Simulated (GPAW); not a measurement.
## KF (Pm-3m): changed settings of a GW run in GPAW

A base run on KF (Pm-3m), then changed inputs.

Main program and level: GPAW 26.7.0; LDA and many-body steps on it, plane waves.

### 1. Set-up

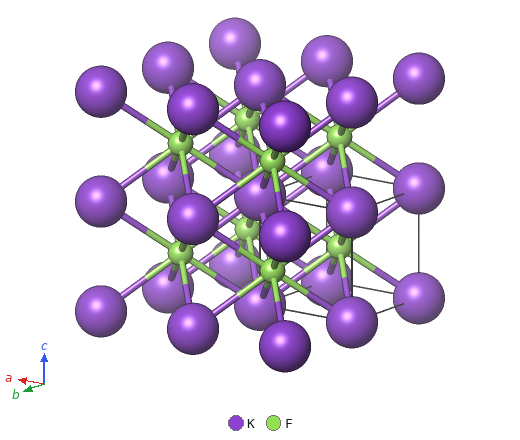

The cell as given, from a free direction (potassium purple, fluorine green). 2×2×2 cells are drawn. Some periodic images of atoms are drawn too.

Coordinates:

```xyz
2
Lattice="3.2590 0.0000 0.0000 0.0000 3.2590 0.0000 0.0000 0.0000 3.2590" Properties=species:S:1:pos:R:3 pbc="T T T"
K     0.0000    0.0000    0.0000
F     1.6295    1.6295    1.6295
```

The cell and positions are those that the Materials Project relaxed with its own functionals (PBE, PBE+U or r2SCAN), kept fixed. This is not the form that KF usually takes at ambient conditions.

### 2. Base

This step: GPAW 26.7.0; G0W0 on LDA, plane waves, PAW.

G0W0 replaces the xc potential by the self-energy, built once from these orbitals. Only a window of levels is corrected, while the sums run over the empty bands that the input names.

run.py

```python
import json
import numpy as np
from gpaw.mpi import world
from gpaw.response.g0w0 import G0W0

gw = G0W0('full.gpw',
    filename='gw',
    kpts=[0, 7],
    bands=(6, 10),
    ecut=75,
    nbands=51,
    integrate_gamma='WS',
    ppa=True)
gw.calculate()
res = {mode: {k: v for k, v in r.items() if k != 'sigma_eskwn'}
       for mode, r in gw.all_results.items()}

if world.rank == 0:
    with open('result.json', 'w') as f:
        json.dump(res, f, default=lambda x: x.tolist())
```

Run with:

```
> mpirun -n 4 gpaw python run.py
```

Numbers of over 12 decimals in the logs are rounded to 6 here.

The log of the run:

```text
Using integrator: PointIntegrator
FrequencyGridDescriptor(from 0.000+0.000j to 0.000+27.211j eV, 2 points)
Nonperiodic BCs:  [False False False]
Using integrator: PointIntegrator
FrequencyGridDescriptor(from 0.000+0.000j to 0.000+27.211j eV, 2 points)
Nonperiodic BCs:  [False False False]
  ___  _ _ _
 |   || | | |
 | | || | | |
 |__ ||_____|
 |___|

BZ k-points: Symmetries present (total): 48

  [... matrices ...]
64 k-points: 4 x 4 x 4 Monkhorst-Pack grid + [1/8,1/8,1/8]
10 k-points in the irreducible part of the Brillouin zone
       k-points in crystal coordinates                weights
   0:     0.00000000    0.00000000    0.00000000          1/64
   1:     0.25000000    0.00000000    0.00000000          6/64
   2:     0.25000000    0.25000000    0.00000000         12/64
   3:     0.25000000    0.25000000    0.25000000          8/64
   4:     0.50000000    0.00000000    0.00000000          3/64
   5:     0.50000000    0.25000000    0.00000000         12/64
   6:     0.50000000    0.25000000    0.25000000         12/64
   7:     0.50000000    0.50000000    0.00000000          3/64
   8:     0.50000000    0.50000000    0.25000000          6/64
   9:     0.50000000    0.50000000    0.50000000          1/64

Distributing spins, k-points and bands (1 x 2 x 4) over 4 processes
Number of blocks: 1

Quasi particle states:
k-points (IBZ indices): [0, 7]
Band range: (6, 10)
  [... matrices ...]
Computational parameters:
Plane wave cut-off: 75 eV
Number of bands: 51
Coulomb cutoff: None
Broadening: 0.1 eV

fxc modes: GW
Kernel: RPA
Using Godby-Needs plasmon-pole approximation:
  Fitting energy: i*E0, E0 = 1.000 Hartree
Summing all q:

Calculating screened Coulomb potential
No Coulomb truncation
FrequencyGridDescriptor(from 0.000+0.000j to 0.000+27.211j eV, 2 points)
Removing empty qpoint cache files...

Calculating chi0 body with:
    Ground state adapter containing:
    Number of spins: 1
    Number of kpoints: 64
    Number of irreducible kpoints: 10
    Number of completely occupied states: 8
    Number of partially occupied states: 8
    Occupied states memory: 0.9765625 M / cpu

    Linear response parametrization:
    q_c: [0.0, 0.0, 0.0]
    Number of frequency points: 2
    Planewave cutoff: 75.0
    Number of bands: 51
    Number of planewaves: 57
    Broadening (eta): 1e-06
    comm.size: 4
    kncomm.size: 4
    blockcomm.size: 1

    Memory estimate of potentially large arrays:
        chi0_wGG: 0.099152 M / cpu
Integrating chi0 body.

Symmetries of q_c:
    Direct symmetries (Uq -> q): 48
    Indirect symmetries (TUq -> q): 0
In total 48 allowed symmetries.

  [... matrices ...]
10 groups of equivalent kpoints. 84.375% reduction.

Integral kind: response function
Integrating chi0 head and wings.

Symmetries of q_c:
    Direct symmetries (Uq -> q): 48
    Indirect symmetries (TUq -> q): 0
In total 48 allowed symmetries.

  [... matrices ...]
10 groups of equivalent kpoints. 84.375% reduction.

Integral kind: response function wings

Calculating chi0 body with:
    Ground state adapter containing:
    Number of spins: 1
    Number of kpoints: 64
    Number of irreducible kpoints: 10
    Number of completely occupied states: 8
    Number of partially occupied states: 8
    Occupied states memory: 0.9765625 M / cpu

    Linear response parametrization:
[... the further q-points ...]

Results:
f:      Occupation numbers
eps:     KS-eigenvalues [eV]
vxc:     KS vxc [eV]
exx:     Exact exchange [eV]
sigma:   Self-energies [eV]
dsigma:  Self-energy derivatives
Z:       Renormalization factors
qp:      QP-energies [eV]

k-point 0 (0): (0.000, 0.000, 0.000)                GW
band       f     eps     vxc     exx   sigma  dsigma       Z      qp
                                                                   GW
   6   1.000   0.172 -23.293 -30.664   4.981  -0.237   0.808  -1.759
   7   1.000   0.172 -23.293 -30.665   4.981  -0.237   0.808  -1.761
   8   0.000   6.140 -11.158  -6.051  -3.077  -0.123   0.891   7.949
   9   0.000   8.313 -11.299  -5.111  -3.053  -0.124   0.890  11.102

k-point 1 (7): (0.500, 0.500, 0.000)                GW
band       f     eps     vxc     exx   sigma  dsigma       Z      qp
                                                                   GW
   6   1.000  -0.407 -22.183 -29.555   4.829  -0.235   0.810  -2.466
   7   1.000   0.224 -23.379 -30.805   5.034  -0.238   0.808  -1.708
   8   0.000   8.487 -11.804  -5.797  -3.018  -0.125   0.889  11.144
   9   0.000   8.955 -11.423  -5.243  -3.170  -0.125   0.889  11.631
```

The job ended after 7.3 s (4 MPI ranks of Arm Neoverse V2, shared host; peak memory 0.93 GiB; 29 s of CPU time).

This step gave:

```yaml
g0w0_gap_on_the_points_computed: 9.657 eV
least_direct_g0w0_gap_on_the_computed_points: 9.709 eV
z_at_the_valence_top: 0.8076
z_at_the_conduction_bottom: 0.8908
starting_gap_on_the_mesh: 5.916 eV
k_of_the_valence_top: 0.5, 0.5, 0
k_of_the_conduction_bottom: 0, 0, 0
```

The gap on the mesh goes from 5.92 eV to 9.66 eV, a correction of +3.74 eV.

### 3. Fit frequency of the plasmon pole

Edit run.py of step 2 so:

```diff
@@ -9,6 +9,7 @@
     bands=(6, 10),
-    ecut=75,
-    nbands=51,
+    ecut=100,
+    nbands=78,
     integrate_gamma='WS',
-    ppa=True)
+    ppa=True,
+    E0=50.0)
 gw.calculate()
```

Run with:

```
> mpirun -n 4 gpaw python run.py
```

The log of the run:

```text
Using integrator: PointIntegrator
FrequencyGridDescriptor(from 0.000+0.000j to 0.000+50.000j eV, 2 points)
Nonperiodic BCs:  [False False False]
Using integrator: PointIntegrator
FrequencyGridDescriptor(from 0.000+0.000j to 0.000+50.000j eV, 2 points)
Nonperiodic BCs:  [False False False]
  ___  _ _ _
 |   || | | |
 | | || | | |
 |__ ||_____|
 |___|

BZ k-points: Symmetries present (total): 48

  [... matrices ...]
64 k-points: 4 x 4 x 4 Monkhorst-Pack grid + [1/8,1/8,1/8]
10 k-points in the irreducible part of the Brillouin zone
       k-points in crystal coordinates                weights
   0:     0.00000000    0.00000000    0.00000000          1/64
   1:     0.25000000    0.00000000    0.00000000          6/64
   2:     0.25000000    0.25000000    0.00000000         12/64
[...]
8:     0.50000000    0.50000000    0.25000000          6/64
   9:     0.50000000    0.50000000    0.50000000          1/64

Distributing spins, k-points and bands (1 x 2 x 4) over 4 processes
Number of blocks: 1

Quasi particle states:
k-points (IBZ indices): [0, 7]
Band range: (6, 10)
  [... matrices ...]
Computational parameters:
Plane wave cut-off: 100 eV
Number of bands: 78
Coulomb cutoff: None
Broadening: 0.1 eV

fxc modes: GW
Kernel: RPA
Using Godby-Needs plasmon-pole approximation:
  Fitting energy: i*E0, E0 = 1.837 Hartree
Summing all q:

Calculating screened Coulomb potential
No Coulomb truncation
FrequencyGridDescriptor(from 0.000+0.000j to 0.000+50.000j eV, 2 points)
Removing empty qpoint cache files...

Calculating chi0 body with:
    Ground state adapter containing:
    Number of spins: 1
    Number of kpoints: 64
    Number of irreducible kpoints: 10
    Number of completely occupied states: 8
    Number of partially occupied states: 8
[...]
Number of frequency points: 2
    Planewave cutoff: 100.0
    Number of bands: 78
    Number of planewaves: 81
    Broadening (eta): 1e-06
    comm.size: 4
    kncomm.size: 4
    blockcomm.size: 1

    Memory estimate of potentially large arrays:
        chi0_wGG: 0.200226 M / cpu
Integrating chi0 body.

Symmetries of q_c:
    Direct symmetries (Uq -> q): 48
    Indirect symmetries (TUq -> q): 0
In total 48 allowed symmetries.

  [... matrices ...]
10 groups of equivalent kpoints. 84.375% reduction.

Integral kind: response function
Integrating chi0 head and wings.

Symmetries of q_c:
    Direct symmetries (Uq -> q): 48
    Indirect symmetries (TUq -> q): 0
In total 48 allowed symmetries.

  [... matrices ...]
10 groups of equivalent kpoints. 84.375% reduction.

Integral kind: response function wings

Calculating chi0 body with:
    Ground state adapter containing:
    Number of spins: 1
    Number of kpoints: 64
    Number of irreducible kpoints: 10
    Number of completely occupied states: 8
    Number of partially occupied states: 8
    Occupied states memory: 0.9765625 M / cpu

    Linear response parametrization:
[... the further q-points ...]

Results:
f:      Occupation numbers
eps:     KS-eigenvalues [eV]
vxc:     KS vxc [eV]
exx:     Exact exchange [eV]
sigma:   Self-energies [eV]
dsigma:  Self-energy derivatives
Z:       Renormalization factors
qp:      QP-energies [eV]

k-point 0 (0): (0.000, 0.000, 0.000)                GW
band       f     eps     vxc     exx   sigma  dsigma       Z      qp
                                                                   GW
   6   1.000   0.172 -23.293 -30.664   4.976  -0.245   0.803  -1.750
   7   1.000   0.172 -23.293 -30.665   4.976  -0.245   0.803  -1.752
   8   0.000   6.140 -11.158  -6.051  -3.167  -0.116   0.896   7.880
[...]
k-point 1 (7): (0.500, 0.500, 0.000)                GW
band       f     eps     vxc     exx   sigma  dsigma       Z      qp
                                                                   GW
[...]
8   0.000   8.487 -11.804  -5.797  -3.183  -0.116   0.896  11.019
   9   0.000   8.955 -11.423  -5.243  -3.326  -0.114   0.898  11.519
```

Elapsed: 9.9 s, on 4 MPI ranks; peak memory 0.95 GiB.

Numbers from this step:

```
G0W0 gap on the points computed              : 9.576 eV
least direct G0W0 gap on the computed points : 9.630 eV
Z at the valence top                         : 0.8021
Z at the conduction bottom                   : 0.8964
starting gap on the mesh                     : 5.916 eV
k of the valence top                         : 0.5, 0.5, 0
k of the conduction bottom                   : 0, 0, 0
```

Against G0W0 in GPAW (4×4×4 mesh, 51 bands, screening to 75 eV, Godby-Needs plasmon pole), the gap moves by −0.081 eV.

### 4. Bands and relbands together

Edit run.py of step 3 so:

```diff
@@ -13,3 +13,3 @@
     ppa=True,
-    E0=50.0)
+    relbands=(-1, 1))
 gw.calculate()
```

Run with:

```
> mpirun -n 4 gpaw python run.py
```

The log of the run:

```text
Using integrator: PointIntegrator
FrequencyGridDescriptor(from 0.000+0.000j to 0.000+27.211j eV, 2 points)
Nonperiodic BCs:  [False False False]
Using integrator: PointIntegrator
FrequencyGridDescriptor(from 0.000+0.000j to 0.000+27.211j eV, 2 points)
Nonperiodic BCs:  [False False False]

--- the script ended with ---
ValueError: Use bands or relbands!
```

It took 12 s on 4 MPI ranks; peak memory 0.54 GiB.

The run stopped with an error after 12 s.

The program's words: ValueError: Use bands or relbands!

The fault put into this input: bands and relbands together.

### 5. The runs together

Times are wall times on 4 MPI ranks of Arm Neoverse V2, shared host, good to a factor of about two.

```tsv
run	mesh	bands	screening cutoff (eV)	DFT gap (eV)	gap on the mesh (eV)	direct (eV)	time
base	4×4×4	51	75	5.916	9.657	9.709	7.3 s
fit frequency of the plasmon pole	4×4×4	78	100	5.916	9.576	9.630	9.9 s
```

### 6. Outcome

```yaml
base: 9.657 eV
fit_frequency_of_the_plasmon_pole: 9.576 eV
known_limits: not at the basis limit; coarse k mesh
```

Fit frequency of the plasmon pole: −0.081 eV against base (keys changed: ecut_chi, nbands and E0; the shift is their joint effect). Bands and cutoff are finite, so the gap is not at the basis limit. The miss can reach some tenths of an eV and take either sign; the mesh is an error of its own. These stock PAW sets were not made for GW. In the G0W0 runs levels were corrected at 2 k points alone, so a gap called «on the mesh» is the least over those, and an edge elsewhere would be missed. The 4×4×4 mesh is coarse for this cell, which bears on the long-range parts of exchange and screening.

[Paths, hosts, dates, memory and timing lines, banners, echoed tables and standing remarks are left out of the program output.]

[Logs are printed without paths, hosts, clocks, repeated set-up lines and the standing remarks that a program may print on its own settings, such as how far it seeks lower states.]

[Runs of the session that timed out or met a known fault of the program may be left out.]

[Hosts, paths, dates, database ids (printed as entryN), source tags and the programs' standing remarks are cut or masked in the printed files.]
